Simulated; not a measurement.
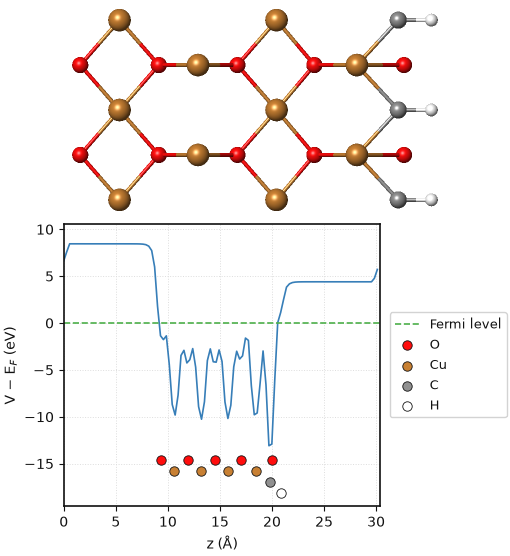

Plane-averaged electrostatic potential energy of an electron across the slab; circles at the bottom mark the heights of the atoms (positions after relaxation). The structure is drawn too.

This input was run:

```
crystal:
  lattice:
    - [2.9487032672, 0.0, 0.0]
    - [-0.0081921896, 2.9486918873, 0.0]
    - [0.0, 0.0, 30.4025242201]
  atoms:
    - { symbol: O, position: [0.5, 0.5, 0.2795820485] }
    - { symbol: Cu, position: [0.5, 0.0, 0.3219408841] }
    - { symbol: O, position: [0.5, 0.5, 0.3642997198] }
    - { symbol: Cu, position: [0.0, 0.5, 0.4066585554] }
    - { symbol: O, position: [0.5, 0.5, 0.4489439643] }
    - { symbol: Cu, position: [0.5, 0.0, 0.4911192876] }
    - { symbol: O, position: [0.5, 0.5, 0.5334068691] }
    - { symbol: Cu, position: [0.0, 0.5, 0.5757637506] }
    - { symbol: O, position: [0.5, 0.5, 0.6122598031] }
    - { symbol: C, position: [0.0, 1.0, 0.6241009252] }
    - { symbol: H, position: [0.0, 1.0, 0.6602821314] }
basis:
  ecutwfc: 420
kpoints:
  mp_grid: { grid: [10, 10, 1] }
hamiltonian:
  xc: pbe
scf:
  occupations: { method: gaussian, width: 0.1 }
output:
  forces: true
  eigenvalues: true
  write_density: true
  write_potential: true
  elf: true
  volumetric_format: npy
relax:
  adjacent_minimum: "off"
  f_tol: 0.03
  max_steps: 70
  constraints: [{ sites: [0, 1, 2, 3] }]
efield:
  axis: 3
  dipole_correction: true
  ramp_width: 0.04
```

Run as:
```bash
dft run input.yaml --threads 2 --pin off --max-ram 5120MiB --backend cpu --events-out ev --progress --plain --runs-dir out
```

### Read off the work function of each face.

The work function is 4.40 eV at the right face and 8.45 eV at the left.

### How thick are slab and vacuum?

The outermost atoms are 11.5 Å apart, which leaves 18.9 Å of vacuum in a cell 30.4 Å high.

The electron count is odd and the run has no spin polarisation, so a magnetic state may lie lower.

Cost: the PBE relaxation behind this (11 atoms in its input) needed 8.4 min of wall time on 2 threads of Intel Xeon at 2.6 GHz (Ice Lake), with a peak memory of 1.1 GiB. The host was shared with other jobs. The program was a development build.
